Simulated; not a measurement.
# Which line is the isotropic one? ⁷Li in Li₂FeCl₄

Li₂FeCl₄, orthorhombic, space group Imma (No. 74). Each Fe ion has spin 2; the little of its spin density that sits at the other nuclei shifts their NMR lines. That density was computed with PBEsol (U = 4 eV on Fe), relaxed atoms and all moments parallel, and scaled down to the polarisation that a field gives above the ordering temperature, as S(S + 1)/(T − θ), with θ set to zero, which leaves the size of the shifts rough. The spread of the sidebands comes from the dipole fields of the ions. The spectra are drawn for 7.05 T (116.7 MHz) and 340 K, with lines of a set width; real ones are often much broader and then run together.

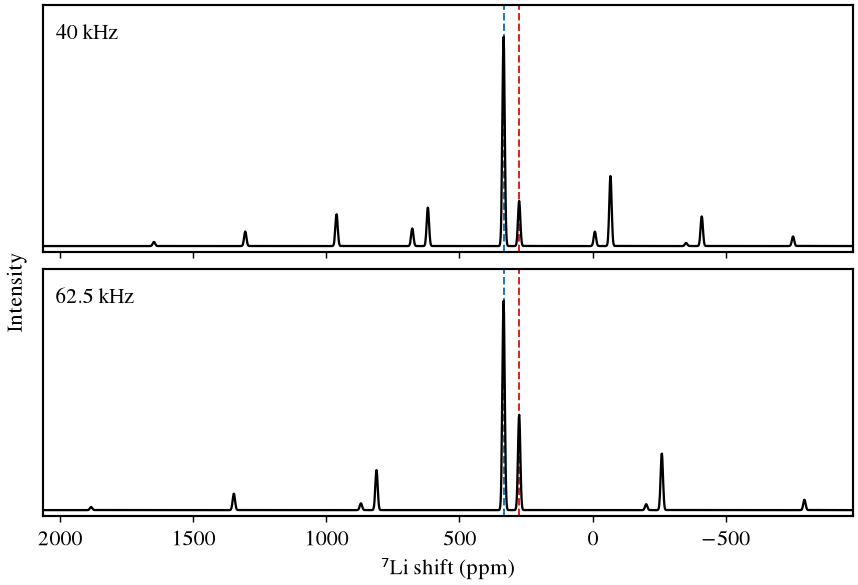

The isotropic lines stand at 334 ppm (Li(1)) and 276 ppm (Li(2)) (dashed) in both spectra. All others are sidebands, 343 ppm apart at 40 kHz and 536 ppm at 62.5 kHz, so they move when the rate changes and give themselves away. Faster spinning also leaves fewer of them. Orbital shifts and those from an anisotropic g aren't included. The moment is taken as spin alone, though Fe in this state can carry an orbital part. Quadrupolar couplings are left out too. Whether Li₂FeCl₄ takes this structure at room conditions isn't tested here.

Cost of the run (SCF and fields at the nuclei, PBEsol+U, spin-polarised, Li2FeCl4, 14 atoms, k-mesh 5×5×5, cutoff 420 eV): 27 s of wall time on 4 threads of Intel Xeon 6975P-C (Granite Rapids), shared host.
